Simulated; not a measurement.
## Ga2O3 (R-3c): V_Ga, q = +1

How does the lattice of Ga2O3 (R-3c) respond to V_Ga at charge +1, and which states lie at the filling edge? The model is a cell of 80 host atoms with 1 Ga taken out.

Method: plane-wave PAW DFT, PBEsol; relaxation and single points of a defect supercell at fixed charge in a uniform background.

## (1) Set-up

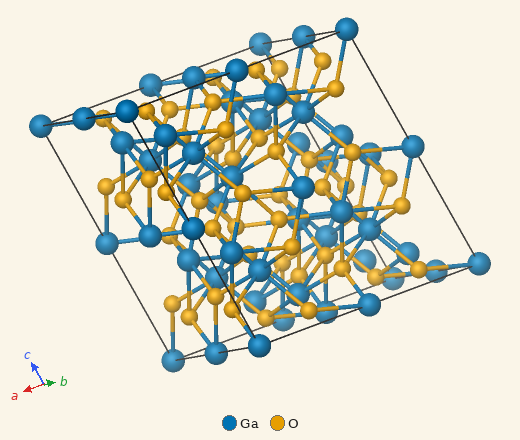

The cell as given, slightly off an axis (gallium blue, oxygen orange). Bonds to atoms that aren't drawn are left out. Some periodic images of atoms are drawn too.

The cell holds 79 atoms: 31 Ga and 48 O. Its edges and angles: a = 10.665 Å, b = 10.665 Å, c = 10.665 Å, α = 55.9°, β = 55.9°, γ = 55.9°. It derives from Ga2O3 (space group R-3c). Nearest the centre at fractional (0.572, 0.572, 0.572): O57 at 1.93 Å, O35 at 1.93 Å, O66 at 1.93 Å, O68 at 2.08 Å, O39 at 2.08 Å, O60 at 2.08 Å, Ga73 at 2.84 Å, Ga11 at 2.95 Å. The cell carries charge +1.

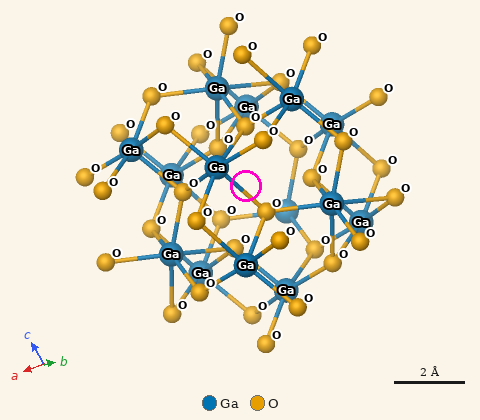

The atoms within 5 Å of the centre. A ring marks the centre wherever it is empty.

Structure file:

```xyz
79
Lattice="5.0010 2.8873 8.9658 -5.0010 2.8873 8.9658 0.0000 -5.7747 8.9658" Properties=species:S:1:pos:R:3 pbc="T T T"
Ga    0.0000    0.0000   11.5084
Ga    0.0000    0.0000    8.6647
Ga    0.0000    0.0000    1.9403
Ga    0.0000    0.0000    4.7840
O     0.7571    1.5760    5.6036
O     0.9863   -1.4437    5.6036
O    -1.7434   -0.1323    5.6036
O    -0.7571   -1.5760    7.8451
O     1.7434    0.1323    7.8451
O    -0.9863    1.4437    7.8451
Ga    0.0000   -2.8873   15.9913
Ga    0.0000   -2.8873   13.1476
Ga    0.0000   -2.8873    6.4232
Ga    0.0000   -2.8873    9.2670
O     0.7571   -1.3114   10.0866
O     0.9863   -4.3310   10.0866
O    -1.7434   -3.0197   10.0866
O    -0.7571   -4.4633   12.3280
O     1.7434   -2.7550   12.3280
O    -0.9863   -1.4437   12.3280
Ga   -2.5005    1.4437   15.9913
Ga   -2.5005    1.4437   13.1476
Ga   -2.5005    1.4437    6.4232
Ga   -2.5005    1.4437    9.2670
O    -1.7434    3.0197   10.0866
O    -1.5142    0.0000   10.0866
O    -4.2439    1.3114   10.0866
O    -3.2576   -0.1323   12.3280
O    -0.7571    1.5760   12.3280
O    -3.4868    2.8873   12.3280
Ga   -2.5005   -1.4437   20.4742
Ga   -2.5005   -1.4437   17.6305
Ga   -2.5005   -1.4437   10.9061
Ga   -2.5005   -1.4437   13.7499
O    -1.7434    0.1323   14.5695
O    -1.5142   -2.8873   14.5695
O    -4.2439   -1.5760   14.5695
O    -3.2576   -3.0197   16.8109
O    -0.7571   -1.3114   16.8109
O    -3.4868    0.0000   16.8109
Ga    2.5005    1.4437   15.9913
Ga    2.5005    1.4437   13.1476
Ga    2.5005    1.4437    6.4232
Ga    2.5005    1.4437    9.2670
O     3.2576    3.0197   10.0866
O     3.4868    0.0000   10.0866
O     0.7571    1.3114   10.0866
O     1.7434   -0.1323   12.3280
O     4.2439    1.5760   12.3280
O     1.5142    2.8873   12.3280
Ga    2.5005   -1.4437   20.4742
Ga    2.5005   -1.4437   17.6305
Ga    2.5005   -1.4437   10.9061
Ga    2.5005   -1.4437   13.7499
O     3.2576    0.1323   14.5695
O     3.4868   -2.8873   14.5695
O     0.7571   -1.5760   14.5695
O     1.7434   -3.0197   16.8109
O     4.2439   -1.3114   16.8109
O     1.5142    0.0000   16.8109
Ga    0.0000    2.8873   20.4742
Ga    0.0000    2.8873   17.6305
Ga    0.0000    2.8873   10.9061
Ga    0.0000    2.8873   13.7499
O     0.7571    4.4633   14.5695
O     0.9863    1.4437   14.5695
O    -1.7434    2.7550   14.5695
O    -0.7571    1.3114   16.8109
O     1.7434    3.0197   16.8109
O    -0.9863    4.3310   16.8109
Ga    0.0000    0.0000   24.9572
Ga    0.0000    0.0000   22.1134
Ga    0.0000    0.0000   18.2328
O     0.7571    1.5760   19.0524
O     0.9863   -1.4437   19.0524
O    -1.7434   -0.1323   19.0524
O    -0.7571   -1.5760   21.2938
O     1.7434    0.1323   21.2938
O    -0.9863    1.4437   21.2938
```

The host's dielectric constants go in as inputs: (4.48, 4.48, 4.34) for the electrons alone, (13.08, 13.08, 18.82) with the ions, from a response run on this crystal (DFPT, PBEsol) at that run's own cell.

The cell's shortest repeat is 10.0 Å.

## (2) Relaxation, PBEsol

Random displacements of about 0.05 Å break the site symmetry at the start, so that the relaxation can reach a distorted minimum if there is one. Forces are taken at one point at (¼, ¼, ¼). The cell holds 1 electron fewer than the neutral one, with a uniform background that keeps it neutral on the whole.

The input, qp1.relax/input.yaml:

```yaml
crystal:
  lattice:
    - [2.50051634, 1.4436738, 4.48291352]
    - [-2.50051634, 1.4436738, 4.48291352]
    - [0.0, -2.88734754, 4.48291354]
  atoms:
    - { symbol: Ga, position: [0.85572467, 0.85572467, 0.85572467] }
    - { symbol: Ga, position: [0.64427533, 0.64427533, 0.64427533] }
    - { symbol: Ga, position: [0.14427533, 0.14427533, 0.14427533] }
    - { symbol: Ga, position: [0.35572467, 0.35572467, 0.35572467] }
    - { symbol: O, position: [0.75, 0.4472156, 0.0527844] }
    - { symbol: O, position: [0.4472156, 0.0527844, 0.75] }
    - { symbol: O, position: [0.0527844, 0.75, 0.4472156] }
    - { symbol: O, position: [0.25, 0.5527844, 0.9472156] }
    - { symbol: O, position: [0.9472156, 0.25, 0.5527844] }
    - { symbol: O, position: [0.5527844, 0.9472156, 0.25] }
  supercell: [2, 2, 2]
  defects: [{ vacancy: 72 }]
total_charge: 1
basis:
  ecutwfc: 420
  xc_grid: 2
hamiltonian:
  xc: pbesol
  pseudopotentials: { kind: paw, paw: { folder: soft_1 }, xc_functional: pbe }
kpoints:
  mp_grid: { grid: [1, 1, 1], shift: [0.25, 0.25, 0.25] }
scf:
  occupations: { method: fixed }
  max_iter: 60
output:
  forces: true
  charged_corrections:
    epsilon: [4.48, 4.48, 4.34]
    static_epsilon: [13.08, 13.08, 18.82]
relax:
  f_tol: 0.02
  max_steps: 80
  random_displacement: { amplitude: 0.05, seed: 4989 }
checkpoint:
  write: "../qp1.relax.run"
  compress: false
  write_wavefunctions: true
  write_every: 100000
```

Launch:

```console
> dft run input.yaml --threads 8 --pin off --max-ram 15073MiB --backend cpu --events-out ev --progress --plain --runs-dir out
```

Numbers of over 12 decimals in the logs are rounded to 6 here.

The program printed:

```text
[... repeated set-up lines and file paths are left out, and long positions are rounded to six places ...]
Engine: dft, aarch64-unknown-linux-gnu
Pseudopotentials: kind: paw
Pseudopotential: Ga, paw, valence charge 13, recommended cutoff 420 eV (normal), soft_1/Ga.paw
Pseudopotential: O, paw, valence charge 6, recommended cutoff 420 eV (normal), soft_1/O.paw
Functional definition: PBEsol
  exchange = pbesol_x
  correlation = pbesol_c
Crystal: 79 atoms, lattice volume = 776.784 Å³
Basis set: ecut = 420 eV, 15215 PW (Γ), exchange–correlation on 144×144×144 points (8 copies of the dense FFT grid, shifted against one another)
Bands: 424, of which v1, the nominal top of the filled ones, is band 345 counted from 1 (344 counted from 0)
Symmetry: 1 space group operations
k-points: 1
Non-local potential: Ga, projectors of the file, l = 0: 2, l = 1: 2, l = 2: 3, l = 3: 1
Non-local potential: O, projectors of the file, l = 0: 2, l = 1: 2, l = 2: 1
PAW form: soft (Blöchl's): semilocal exchange-correlation on the pseudo side does not see the compensation charge
PAW frozen core: Ga, regenerated for the run's functional, and the local potential with it (the file was generated under x = pbe(κ = 0.804, μ = 0.219515), c = pbe(β = 0.066725))
PAW frozen core: O, regenerated for the run's functional, and the local potential with it (the file was generated under x = pbe(κ = 0.804, μ = 0.219515), c = pbe(β = 0.066725))
PAW one-centre angular grid: Ga, 590 points (default); XC on 64 Gauss nodes
PAW one-centre angular grid: O, 110 points (default); XC on 64 Gauss nodes
Initial density: superposition of atomic densities (chi_scale 0.1, normalization cell, long waves kept (reshape's long-wave potential 0.42 eV rms))
Initial wavefunctions: pseudopotential atomic-orbital guess
Functional: x = pbesol(κ = 0.804, μ = 0.123457), c = pbesol(β = 0.046)
SCF iter   1: F=—  HF=-143009.661914 eV  |F-HF|=—  |Δ(HF+E_count)|=         —  Δρ=1.33e-1  dr2=7.86e1  ethr=3.10e-3  ⟨swp⟩=4.0  Hψ=1128  notcnv=0  defer=77
preconditioner: auto → Resta (q_TF=auto, 2.675 Å⁻¹)  ε∞=4.4  [insulator: Δε(μ)=0.259 eV  Ē_g=18.871 eV  n_scr=264 (ndim 8)  ℏωp=35.0 eV  f_vac=0.003  ε∞_Penn≈4.4]
SCF iter   2: F=—  HF=-142999.241173 eV  |F-HF|=—  |Δ(HF+E_count)|=    1.04e1  Δρ=9.09e-2  dr2=6.17e1  ethr=3.10e-3  ⟨swp⟩=2.0  Hψ=808  notcnv=0  defer=76
SCF iter   3: F=—  HF=-142996.099407 eV  |F-HF|=—  |Δ(HF+E_count)|=    3.14e0  Δρ=7.72e-2  dr2=4.75e1  ethr=3.10e-3  ⟨swp⟩=3.0  Hψ=816  notcnv=0  defer=77
SCF iter   4: F=—  HF=-142988.660491 eV  |F-HF|=—  |Δ(HF+E_count)|=    7.44e0  Δρ=4.12e-2  dr2=1.85e1  ethr=3.10e-3  ⟨swp⟩=2.0  Hψ=530  notcnv=0  defer=77
SCF iter   5: F=—  HF=-142988.763333 eV  |F-HF|=—  |Δ(HF+E_count)|=   1.03e-1  Δρ=4.85e-2  dr2=2.76e1  ethr=2.69e-3  ⟨swp⟩=2.0  Hψ=465  notcnv=0  defer=77
SCF iter   6: F=—  HF=-142988.609665 eV  |F-HF|=—  |Δ(HF+E_count)|=   1.54e-1  Δρ=5.67e-2  dr2=4.24e1  ethr=2.69e-3  ⟨swp⟩=2.0  Hψ=379  notcnv=0  defer=77
SCF iter   7: F=—  HF=-142987.963741 eV  |F-HF|=—  |Δ(HF+E_count)|=   6.46e-1  Δρ=4.59e-2  dr2=2.49e1  ethr=2.69e-3  ⟨swp⟩=2.0  Hψ=462  notcnv=0  defer=76
SCF iter   8: F=—  HF=-142987.257435 eV  |F-HF|=—  |Δ(HF+E_count)|=   7.06e-1  Δρ=2.51e-2  dr2=6.48e0  ethr=2.69e-3  ⟨swp⟩=2.0  Hψ=351  notcnv=0  defer=77
SCF iter   9: F=—  HF=-142987.284898 eV  |F-HF|=—  |Δ(HF+E_count)|=   2.75e-2  Δρ=2.52e-2  dr2=6.77e0  ethr=9.39e-4  ⟨swp⟩=1.0  Hψ=349  notcnv=0  defer=75
SCF iter  10: F=—  HF=-142987.184433 eV  |F-HF|=—  |Δ(HF+E_count)|=   1.00e-1  Δρ=2.81e-2  dr2=9.51e0  ethr=9.39e-4  ⟨swp⟩=2.0  Hψ=351  notcnv=0  defer=77
SCF iter  11: F=—  HF=-142987.151316 eV  |F-HF|=—  |Δ(HF+E_count)|=   3.31e-2  Δρ=2.21e-2  dr2=4.37e0  ethr=9.39e-4  ⟨swp⟩=2.0  Hψ=462  notcnv=0  defer=75
SCF iter  12: F=—  HF=-142987.012979 eV  |F-HF|=—  |Δ(HF+E_count)|=   1.38e-1  Δρ=1.05e-2  dr2=9.93e-1  ethr=6.33e-4  ⟨swp⟩=2.0  Hψ=351  notcnv=0  defer=75
SCF iter  13: F=—  HF=-142987.006855 eV  |F-HF|=—  |Δ(HF+E_count)|=   6.12e-3  Δρ=1.23e-2  dr2=1.50e0  ethr=1.44e-4  ⟨swp⟩=2.0  Hψ=351  notcnv=0  defer=77
SCF iter  14: F=—  HF=-142986.998341 eV  |F-HF|=—  |Δ(HF+E_count)|=   8.51e-3  Δρ=8.88e-3  dr2=8.32e-1  ethr=1.44e-4  ⟨swp⟩=2.0  Hψ=351  notcnv=0  defer=75
SCF iter  15: F=—  HF=-142986.990365 eV  |F-HF|=—  |Δ(HF+E_count)|=   7.98e-3  Δρ=5.24e-3  dr2=2.31e-1  ethr=1.21e-4  ⟨swp⟩=2.0  Hψ=351  notcnv=0  defer=75
SCF iter  16: F=—  HF=-142986.987312 eV  |F-HF|=—  |Δ(HF+E_count)|=   3.05e-3  Δρ=4.36e-3  dr2=1.45e-1  ethr=3.34e-5  ⟨swp⟩=2.0  Hψ=351  notcnv=0  defer=75
SCF iter  17: F=—  HF=-142986.988178 eV  |F-HF|=—  |Δ(HF+E_count)|=   8.66e-4  Δρ=5.43e-3  dr2=2.39e-1  ethr=2.10e-5  ⟨swp⟩=2.0  Hψ=351  notcnv=0  defer=75
SCF iter  18: F=—  HF=-142986.986052 eV  |F-HF|=—  |Δ(HF+E_count)|=   2.13e-3  Δρ=3.09e-3  dr2=5.41e-2  ethr=2.10e-5  ⟨swp⟩=1.0  Hψ=349  notcnv=0  defer=75
SCF iter  19: F=—  HF=-142986.985028 eV  |F-HF|=—  |Δ(HF+E_count)|=   1.02e-3  Δρ=1.91e-3  dr2=2.29e-2  ethr=7.84e-6  ⟨swp⟩=1.0  Hψ=349  notcnv=0  defer=75
SCF iter  20: F=—  HF=-142986.984683 eV  |F-HF|=—  |Δ(HF+E_count)|=   3.45e-4  Δρ=1.99e-3  dr2=3.53e-2  ethr=3.32e-6  ⟨swp⟩=1.0  Hψ=349  notcnv=0  defer=75
SCF iter  21: F=—  HF=-142986.984482 eV  |F-HF|=—  |Δ(HF+E_count)|=   2.01e-4  Δρ=2.10e-3  dr2=2.61e-2  ethr=3.32e-6  ⟨swp⟩=1.0  Hψ=349  notcnv=0  defer=75
SCF iter  22: F=—  HF=-142986.984256 eV  |F-HF|=—  |Δ(HF+E_count)|=   2.26e-4  Δρ=5.43e-4  dr2=2.43e-3  ethr=3.32e-6  ⟨swp⟩=1.0  Hψ=349  notcnv=0  defer=75
SCF iter  23: F=—  HF=-142986.983658 eV  |F-HF|=—  |Δ(HF+E_count)|=   5.98e-4  Δρ=1.61e-3  dr2=2.13e-2  ethr=3.51e-7  ⟨swp⟩=1.0  Hψ=424  notcnv=0  defer=75
SCF iter  24: F=—  HF=-142986.983586 eV  |F-HF|=—  |Δ(HF+E_count)|=   7.26e-5  Δρ=3.31e-4  dr2=6.28e-4  ethr=3.51e-7  ⟨swp⟩=1.0  Hψ=349  notcnv=0  defer=75
SCF iter  25: F=—  HF=-142986.983629 eV  |F-HF|=—  |Δ(HF+E_count)|=   4.36e-5  Δρ=7.05e-4  dr2=4.19e-3  ethr=9.11e-8  ⟨swp⟩=1.0  Hψ=349  notcnv=0  defer=75  recentre
SCF iter  26: F=—  HF=-142986.983614 eV  |F-HF|=—  |Δ(HF+E_count)|=   1.50e-5  Δρ=3.84e-4  dr2=8.62e-4  ethr=9.11e-8  ⟨swp⟩=1.0  Hψ=349  notcnv=0  defer=75
SCF iter  27: F=—  HF=-142986.983616 eV  |F-HF|=—  |Δ(HF+E_count)|=   1.99e-6  Δρ=1.70e-4  dr2=1.81e-4  ethr=9.11e-8  ⟨swp⟩=1.0  Hψ=349  notcnv=0  defer=75
SCF iter  28: F=—  HF=-142986.983620 eV  |F-HF|=—  |Δ(HF+E_count)|=   4.03e-6  Δρ=1.43e-4  dr2=1.47e-4  ethr=2.62e-8  ⟨swp⟩=1.0  Hψ=349  notcnv=0  defer=75
SCF iter  29: F=—  HF=-142986.983618 eV  |F-HF|=—  |Δ(HF+E_count)|=   1.92e-6  Δρ=1.13e-4  dr2=7.21e-5  ethr=2.13e-8  ⟨swp⟩=1.0  Hψ=349  notcnv=0  defer=75
[...]
relax step   4: F+E_penalty+E_count = -142989.22542369 eV  Δ(F+E_penalty+E_count) = +2.749e-3 eV  max|allowed force component| = 1.988e-1 eV/Å  Δτ_max = 0.0457 Å  (23 SCF iters, dr2 threshold 1.67e-6 eV, rejected (line search))
relax step   5: F+E_penalty+E_count = -142989.25635614 eV  Δ(F+E_penalty+E_count) = -2.818e-2 eV  max|allowed force component| = 2.939e-2 eV/Å  Δτ_max = 0.0228 Å  (24 SCF iters, accepted)
SCF iter   1: F=—  HF=-142989.263145 eV  |F-HF|=—  |Δ(HF+E_count)|=         —  Δρ=4.19e-3  dr2=1.99e-1  ethr=3.63e-5  ⟨swp⟩=4.0  Hψ=603  notcnv=0  defer=77
SCF iter   2: F=—  HF=-142989.658887 eV  |F-HF|=—  |Δ(HF+E_count)|=   3.96e-1  Δρ=3.31e-2  dr2=1.29e1  ethr=2.88e-5  ⟨swp⟩=3.0  Hψ=761  notcnv=0  defer=77  recentre
SCF iter   3: F=—  HF=-142989.259732 eV  |F-HF|=—  |Δ(HF+E_count)|=   3.99e-1  Δρ=1.67e-3  dr2=2.60e-2  ethr=2.88e-5  ⟨swp⟩=2.0  Hψ=682  notcnv=0  defer=77
SCF iter   4: F=—  HF=-142989.259243 eV  |F-HF|=—  |Δ(HF+E_count)|=   4.89e-4  Δρ=1.74e-3  dr2=2.88e-2  ethr=3.76e-6  ⟨swp⟩=2.0  Hψ=351  notcnv=0  defer=77
SCF iter   5: F=—  HF=-142989.258825 eV  |F-HF|=—  |Δ(HF+E_count)|=   4.18e-4  Δρ=1.31e-3  dr2=1.60e-2  ethr=3.76e-6  ⟨swp⟩=1.0  Hψ=349  notcnv=0  defer=75
SCF iter   6: F=—  HF=-142989.258502 eV  |F-HF|=—  |Δ(HF+E_count)|=   3.23e-4  Δρ=7.32e-4  dr2=4.17e-3  ethr=2.32e-6  ⟨swp⟩=1.0  Hψ=349  notcnv=0  defer=75
SCF iter   7: F=—  HF=-142989.258400 eV  |F-HF|=—  |Δ(HF+E_count)|=   1.03e-4  Δρ=7.39e-4  dr2=5.57e-3  ethr=6.04e-7  ⟨swp⟩=1.0  Hψ=349  notcnv=0  defer=75
SCF iter   8: F=—  HF=-142989.258302 eV  |F-HF|=—  |Δ(HF+E_count)|=   9.73e-5  Δρ=3.53e-4  dr2=1.11e-3  ethr=6.04e-7  ⟨swp⟩=1.0  Hψ=349  notcnv=0  defer=75
SCF iter   9: F=—  HF=-142989.258304 eV  |F-HF|=—  |Δ(HF+E_count)|=   1.40e-6  Δρ=1.40e-4  dr2=1.77e-4  ethr=1.60e-7  ⟨swp⟩=1.0  Hψ=349  notcnv=0  defer=75
SCF iter  10: F=—  HF=-142989.258306 eV  |F-HF|=—  |Δ(HF+E_count)|=   2.59e-6  Δρ=7.08e-5  dr2=3.75e-5  ethr=2.57e-8  ⟨swp⟩=1.0  Hψ=349  notcnv=0  defer=75
SCF iter  11: F=—  HF=-142989.257511 eV  |F-HF|=—  |Δ(HF+E_count)|=   7.95e-4  Δρ=6.65e-5  dr2=3.69e-5  ethr=5.43e-9  ⟨swp⟩=2.0  Hψ=350  notcnv=0  defer=75
SCF iter  12: F=—  HF=-142989.257516 eV  |F-HF|=—  |Δ(HF+E_count)|=   4.64e-6  Δρ=1.06e-4  dr2=1.24e-4  ethr=5.35e-9  ⟨swp⟩=2.0  Hψ=350  notcnv=0  defer=75  recentre
SCF iter  13: F=—  HF=-142989.257518 eV  |F-HF|=—  |Δ(HF+E_count)|=   1.93e-6  Δρ=2.83e-5  dr2=7.32e-6  ethr=5.35e-9  ⟨swp⟩=1.0  Hψ=349  notcnv=0  defer=75
SCF iter  14: F=—  HF=-142989.257518 eV  |F-HF|=—  |Δ(HF+E_count)|=   9.22e-8  Δρ=3.68e-5  dr2=1.39e-5  ethr=1.06e-9  ⟨swp⟩=1.0  Hψ=349  notcnv=0  defer=75
SCF iter  15: F=—  HF=-142989.257518 eV  |F-HF|=—  |Δ(HF+E_count)|=   2.41e-7  Δρ=1.52e-5  dr2=1.87e-6  ethr=1.06e-9  ⟨swp⟩=1.0  Hψ=349  notcnv=0  defer=75
SCF iter  16: F=—  HF=-142989.257518 eV  |F-HF|=—  |Δ(HF+E_count)|=   5.41e-8  Δρ=2.54e-5  dr2=6.48e-6  ethr=2.71e-10  ⟨swp⟩=1.0  Hψ=349  notcnv=0  defer=75  recentre
SCF iter  17: F=—  HF=-142989.257518 eV  |F-HF|=—  |Δ(HF+E_count)|=   1.35e-7  Δρ=7.72e-6  dr2=4.79e-7  ethr=2.71e-10  ⟨swp⟩=1.0  Hψ=349  notcnv=0  defer=75
SCF iter  18: F=-142989.257518 eV  HF=-142989.257518 eV  |F-HF|=3.55e-8  |Δ(HF+E_count)|=   1.48e-8  Δρ=3.26e-6  dr2=8.67e-8  ethr=1.45e-11  ⟨swp⟩=3.0  Hψ=1192  notcnv=0
SCF 6 converged in 18 iterations: F = -142989.257518 eV  dr2 = 8.67e-8
relax step   6: F+E_penalty+E_count = -142989.25751765 eV  Δ(F+E_penalty+E_count) = -1.162e-3 eV  max|allowed force component| = 1.199e-2 eV/Å  Δτ_max = 0.0079 Å  (18 SCF iters, accepted)
NSCF: frozen V_eff on 1 k-points
the band table was solved once a step of the walk had ended and its energy, with any forces and stress, was formed, with the checks that follow a solve (1621 applications of the Hamiltonian). They found nothing against the state; [...]
SCF converged after 18 iterations
Free energy (F): -142989.257518 eV
Harris-Foulkes:  -142989.257518 eV  (|F-HF|=3.55e-8)
Internal energy: -142989.257518 eV  (E = F + TS)
E sigma→0 (E₀):  -142989.257518 eV
Fermi energy:    8.446585 eV
--- Per-component energies (eV) ---
  E_band       = -308.493151
  E_kinetic    = 11561.784885
  E_local      = -52207.723891  (includes V_loc(G=0)·N_el)
  E_nonlocal   = -123.413858
  E_hartree    = 30872.107750
  E_xc         = -5288.718757
  E_vxc        = -6036.968760  (∫ρ·V_xc dr)
  E_paw        = -68364.947988  (= ΣΔE_a)
  E_vpaw       = -15246.417648  (= ΣTr[D̂ρ^β])
  E_aug_tail   = 0.031539  (compensation charges beyond the density's cutoff)
  E_ewald      = -59466.823370
  E_core_change = 28.446172  (= ΣΔE_core)
  E_smearing   = -0.000000  (= −TS)
  E_closure    = -0.000000  (closes the sum)
  E_deformation_potential = 18.148268  (in the stress; not in F)
  Σ components = -142989.257518   (vs F -142989.257518, Δ=0.00e0)
--- Forces (eV/Å), atoms counted from 1 ---
  atom   1  Ga     0.00262230     0.00100835    -0.00621443
  atom   2  Ga     0.00334760     0.00077085     0.00629234
  [... 8 atoms left out ...]
  atom  11  Ga    -0.00373269     0.00263033     0.00342163
  [... 9 atoms left out ...]
  atom  21  Ga     0.00166617     0.00211908     0.00354371
  [... 13 atoms left out ...]
  atom  35  O     -0.00347511    -0.00341632    -0.00302369
  [... 3 atoms left out ...]
  atom  39  O     -0.00009675    -0.00074886     0.00508353
  [... 1 atom left out ...]
  atom  41  Ga     0.00182454    -0.00115465     0.00042083
  [... 15 atoms left out ...]
  atom  57  O      0.00678197     0.00414654     0.00226345
  [... 2 atoms left out ...]
  atom  60  O      0.00426625    -0.00317537    -0.00097561
  [... 5 atoms left out ...]
  atom  66  O     -0.00093629     0.00036567    -0.00241896
  [... 1 atom left out ...]
  atom  68  O      0.00455694    -0.00076318     0.00219905
  [... 4 atoms left out ...]
  atom  73  Ga     0.00074613     0.00130588    -0.00891538
  [... 6 atoms left out ...]
  max |Σ_I F_I| component: 4.85e-5 eV/Å
--- Charged-cell corrections in eV (Makov–Payne, q = +1.000 e, ε = [13.080, 13.080, 18.820]) ---
  F (periodic)     = -142989.257518  (uncorrected; the corrections below are reported, never added to it)
  E_corr1          = +0.153049  (monopole, q²α_M/2ε̄L, of the cell on which ε is isotropic)
  F Makov-Payne    = -142989.104468  (F + E_corr1; no measured alignment; for a localised charge, not one spread in a band: unchecked)
  no potential alignment in this run, which stands beside a crystal: run the host's input off dft write-host-input, and read the two finished runs by dft place-levels (neither reads a slab, a wire or a sheet, whose cell leaves a vacuum)
--- Band table (eV) ---
  k-point 0: bands = ["-10.2961", "-9.8258", "-9.5288", "-9.4838", [... 416 left out ...] "20.3123", "20.3558", "20.3562", "20.4414"]
--- Relaxed structure (6 steps of the walk, 5 accepted, 0 SCFs on fresh bases) ---
  F+E_penalty+E_count = -142989.25751765 eV   max|allowed force component| = 1.199e-2 eV/Å
  atoms:
    - { symbol: Ga, position: [0.427710, 0.427259, 0.427004] }
    - { symbol: Ga, position: [0.321056, 0.320724, 0.320396] }
    [... 8 atoms left out ...]
    - { symbol: Ga, position: [0.431391, 0.436419, 0.916021] }
    [... 9 atoms left out ...]
    - { symbol: Ga, position: [0.436870, 0.916380, 0.430620] }
    [... 13 atoms left out ...]
    - { symbol: O, position: [0.358707, 0.742153, 0.519792] }
    [... 3 atoms left out ...]
    - { symbol: O, position: [0.470803, 0.631728, 0.788704] }
    [... 1 atom left out ...]
    - { symbol: Ga, position: [0.916734, 0.430913, 0.436233] }
    [... 15 atoms left out ...]
    - { symbol: O, position: [0.520478, 0.358123, 0.741885] }
    [... 2 atoms left out ...]
    - { symbol: O, position: [0.789494, 0.470433, 0.631454] }
    [... 5 atoms left out ...]
    - { symbol: O, position: [0.742683, 0.520066, 0.357838] }
    [... 1 atom left out ...]
    - { symbol: O, position: [0.632176, 0.789283, 0.470023] }
    [... 4 atoms left out ...]
    - { symbol: Ga, position: [0.674370, 0.673940, 0.673675] }
    [... 6 atoms left out ...]
```

Wall time 2.1 min (8 threads of Arm Neoverse V1, shared host); peak memory 2.3 GiB; 16 min of CPU time.

(Continued in part 2 of 2.)

[Logs are printed without paths, hosts, clocks, repeated set-up lines and the standing remarks that a program may print on its own settings, such as how far it seeks lower states.]

[Hosts, paths, dates, database ids (printed as entryN), source tags and the programs' standing remarks are cut or masked in the printed files.]

[A defect's name tells the site on which it was built; relaxed atoms can leave that site.]

[For some hosts the program warned that the k-mesh of the response run may be too coarse for force constants and the static dielectric constant; such warnings are not shown here.]
